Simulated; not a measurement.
# Angle-resolved view of the (100) face of bcc Ba (6-atom slab), part 3 of 3

Wanted: the bands by layer, the work function or ionisation potential, and valence spectra of the (100) face of bcc Ba (6-atom slab). Spin–orbit coupling is left out of the bands unless a step names it.

DFT, PBEsol, plane-wave PAW, default files, scalar-relativistic.

So far, work function, upper face (eV): step 2 (relaxing the atoms) 2.40; step 3 (bands by layer) 2.41.

## 4. Other settings: basis.ecutwfc = "400 eV"

This step: DFT, PBEsol, plane-wave PAW, default files, scalar-relativistic; changed: basis.ecutwfc = "400 eV".

Some settings are changed to see whether the read-outs move.

input.yaml

```yaml
crystal:
  lattice:
    - [5.013, 0.0, 0.0]
    - [0.0, 5.013, 0.0]
    - [0.0, 0.0, 28.5325]
  atoms:
    - { symbol: Ba, position: [1.0, 1.0, 0.709113001] }
    - { symbol: Ba, position: [0.5, 0.5, 0.6229835306] }
    - { symbol: Ba, position: [1.0, 1.0, 0.543923596] }
    - { symbol: Ba, position: [0.5, 0.5, 0.456076404] }
    - { symbol: Ba, position: [1.0, 1.0, 0.3770164694] }
    - { symbol: Ba, position: [0.5, 0.5, 0.290886999] }
kpoints:
  mp_grid: { grid: [8, 8, 1] }
scf:
  occupations: { method: fermi_dirac, width: 0.05 }
  n_extra_bands: 21
hamiltonian:
  xc: pbesol
  pseudopotentials: { kind: paw }
output:
  forces: true
  write_potential: true
  volumetric_format: []
  dos:
    projected: true
    de: 0.05
    e_range: [-30, 12]
    method: { smearing: { sigma: 0.15, scheme: gaussian } }
basis:
  ecutwfc: "400 eV"
```

Launch:

```bash
dft run input.yaml --threads 4 --pin off --max-ram 10240MiB --backend cpu --events-out ev --progress --plain --runs-dir out
```

Numbers of over 12 decimals in the logs are rounded to 6 here.

What it wrote:

```text
Warning: basis.ecutwfc = 400 eV is below the records' recommended 420 eV, and the density's cutoff is lower with it unless basis.ecutrho_ratio is high enough to keep the records' density cutoff: compare with a run at a higher cutoff
[...]
Crystal: 6 atoms, lattice volume = 717.027 Å³
Basis set: ecut = 400 eV, 13017 PW (Γ), exchange–correlation on 72×72×384 points (8 copies of the dense FFT grid, shifted against one another)
Bands: 51, of which v1, the nominal top of the filled ones, is band 30 counted from 1 (29 counted from 0)
Symmetry: 16 space group operations
[...]
k-points: 15 of 64
[...]
SCF iter   1: F=—  HF=-35174.512886 eV  |F-HF|=—  |Δ(HF+E_count)|=         —  Δρ=1.34e-3  dr2=4.03e-2  ethr=1.77e-3  ⟨swp⟩=14.9  Hψ=6037  notcnv=0  defer=30
[...]
SCF iter   7: F=-35174.512059 eV  HF=-35174.512059 eV  |F-HF|=9.17e-10  |Δ(HF+E_count)|=   7.49e-8  Δρ=1.08e-6  dr2=1.72e-8  ethr=1.67e-10  ⟨swp⟩=24.7  Hψ=6725  notcnv=0
SCF 1 converged in 7 iterations: F = -35174.512059 eV  dr2 = 1.72e-8
[...]
SCF converged after 7 iterations
Free energy (F): -35174.512059 eV
[...]
Internal energy: -35174.458579 eV  (E = F + TS)
E sigma→0 (E₀):  -35174.485319 eV
Entropy (-TS):   -0.053480 eV (-8.913 meV/atom)
Fermi energy:    1.941754 eV
[...]
--- Forces (eV/Å), atoms counted from 1 ---
  atom   1  Ba     0.00000000     0.00000000     0.01003602
  atom   2  Ba     0.00000000     0.00000000     0.00132611
  atom   3  Ba     0.00000000     0.00000000    -0.06808193
  atom   4  Ba     0.00000000     0.00000000     0.06808193
  atom   5  Ba     0.00000000     0.00000000    -0.00132611
  atom   6  Ba     0.00000000     0.00000000    -0.01003602
  max |Σ_I F_I| component: 0.00e0 eV/Å
--- Band table (eV; the first three rows and the last of 15) ---
  k-point 0: bands = [... 26 lower, 0.5240, 1.2355, 1.4116, 1.5580, 1.6906, 1.7009, 2.2896, 2.6991, ... 17 higher]
  k-point 1: bands = [... 26 lower, 0.6115, 1.2852, 1.5012, 1.6346, 1.6870, 1.8254, 2.3051, 2.6883, ... 17 higher]
  k-point 2: bands = [... 26 lower, 0.8193, 1.3238, 1.6224, 1.6698, 1.8342, 2.1260, 2.4253, 2.6517, ... 17 higher]
  k-point 14: bands = [... 26 lower, 1.7077, 1.7077, 2.3220, 2.3220, 2.3647, 2.3647, 2.4724, 2.4724, ... 17 higher]
```

Elapsed: 5.5 s, on 4 threads of Intel Xeon 6975P-C (Granite Rapids), shared host; peak memory 1.4 GiB; 21 s of CPU time.

Numbers from this step:

```
free energy             : -35174.5121 eV
energy at zero smearing : -35174.4853 eV
```

Simulated valence spectra by photon energy, shown to 13 eV, since a deeper line would dwarf them at some energies; the 100 % can be that line's tail at the edge; this run's widths, added to any smearing of the DOS itself: Gaussian 0.1 eV, Lorentzian 0.1 eV plus 0.03 an eV of depth. Intensity against binding energy, zero at the Fermi level; values in % of the maximum within 13 eV:

```csv
binding energy (eV),21.2 eV,150 eV,250 eV,1486.7 eV,5414.7 eV
0,49.4,33.3,46.2,34.6,18.5
2,1.03,16.3,10.5,6.25,7.93
4,0.0942,1.60,1.41,1.23,1.27
6,0.0380,2.07,1.88,1.73,1.77
8,0.0205,3.35,3.11,2.93,2.97
10,0.0128,6.97,6.60,6.37,6.41
12,-,26.3,25.5,25.3,25.3
```

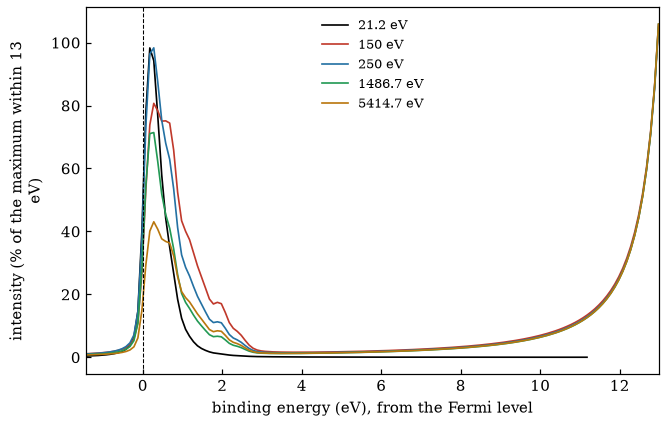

Intensity against binding energy.

Maxima picked by a test of local sharpness, so broad peaks and shoulders can be missing; peaks within 0.45 eV of a curve's cut are left out. Valence peaks, by row:

```csv
photon energy (eV),binding energy (eV),height (% of the maximum within 13 eV),main shell,its share (%)
21.2,0.2,100,Ba 5d*,99.07
150,28.75,528.1,Ba 5s,99.75
150,14.55,678.7,Ba 5p,99.73
150,13.85,776,Ba 5p,99.69
150,1.9,17.63,Ba 6s,92.74
150,0.6,75.45,Ba 6s,84.03
150,0.3,80.89,Ba 6s,68.4
250,28.7,350,Ba 5s,99.71
250,14.5,620.6,Ba 5p,99.81
250,13.85,776.2,Ba 5p,99.81
250,0.25,100,Ba 5d*,67.23
1487,28.7,218.9,Ba 5s,99.65
1487,14.5,560.8,Ba 5p,99.88
1487,13.85,793.6,Ba 5p,99.89
1487,0.2,73.01,Ba 5d*,76.84
5415,28.7,306.5,Ba 5s,99.72
5415,14.5,550.4,Ba 5p,99.83
5415,13.85,794.2,Ba 5p,99.85
5415,0.25,43.18,Ba 6s,56.18
```

Spectra as before, but with a recipe of its own (widths, and in some runs the light), which changes peak heights and what is resolved: Gaussian 0.1 eV, Lorentzian 0.1 eV plus 0.03 times the binding energy, linear light, analyser at 30°, emission 30° from the normal, Fermi edge at 300 K; some photon energies differ too.

Side by side:

```csv
quantity,this run,base run,difference
DOS at the Fermi level (states/eV/cell),7.1585,7.1586,-1.0e-4
```

The work function move by 0.00 eV at most against the base run, so this change doesn't matter for them.

## 5. Outcome

```yaml
work_function: 2.41 eV
states_held_at_the_top: -0.68 eV at X (49 % on each face); 0.76 eV at Γ (44 % on each face); 0.82 eV at Γ (44 % on each face); 1.62 eV at M (48 % on each face)
```

What this shows: The Fermi level of the (100) face of bcc Ba (6-atom slab) lies 2.41 eV below the vacuum. 5 levels of weight over 0.3 between −3.0 and 2.6 eV at the labelled points keep to the outer layers (over 36 % in the top region, under 6 % in the middle), as surface states do (in so thin a slab a quantum-well level with a node in the middle can look the same); of these the nearest to the zero is at -0.68 eV (X). At 21.2 eV the valence spectrum has its highest listed peak within 10.8 eV at 0.2 eV (Ba 5d*). At 1486.7 eV the valence spectrum has its highest listed peak within 13 eV at 0.2 eV (Ba 5d*), and the deeper Ba 5p line at 13.8 eV is higher still (without the spin–orbit splitting that a measurement shows). The shell named is the one with most of the intensity, cross sections included, not always the one with most states there. In the main run, from 1486.7 eV towards hard X-rays the Ba 5s share grows by 15 points, as its cross section falls more slowly with photon energy than those of the shells it gains on. Small or evenly spaced maxima in the DOS and spectra can be ripples of the k-mesh or the slab's few quantum-well levels. Spin–orbit coupling is left out, which matters for the heavy atoms here. The slab's own atoms span 11.9 Å, so bulk bands appear as a few quantum-well levels, and states of the two faces can mix.

[Logs are printed without paths, hosts, clocks, repeated set-up lines and the standing remarks that a program may print on its own settings, such as how far it seeks lower states.]

[Hosts, paths, dates, database ids (printed as entryN), source tags and the programs' standing remarks are cut or masked in the printed files.]

[Maps of the electrostatic potential energy from the program leave out the sawtooth potential of an applied field or a dipole correction, so their vacuum need not be flat; work functions include it.]
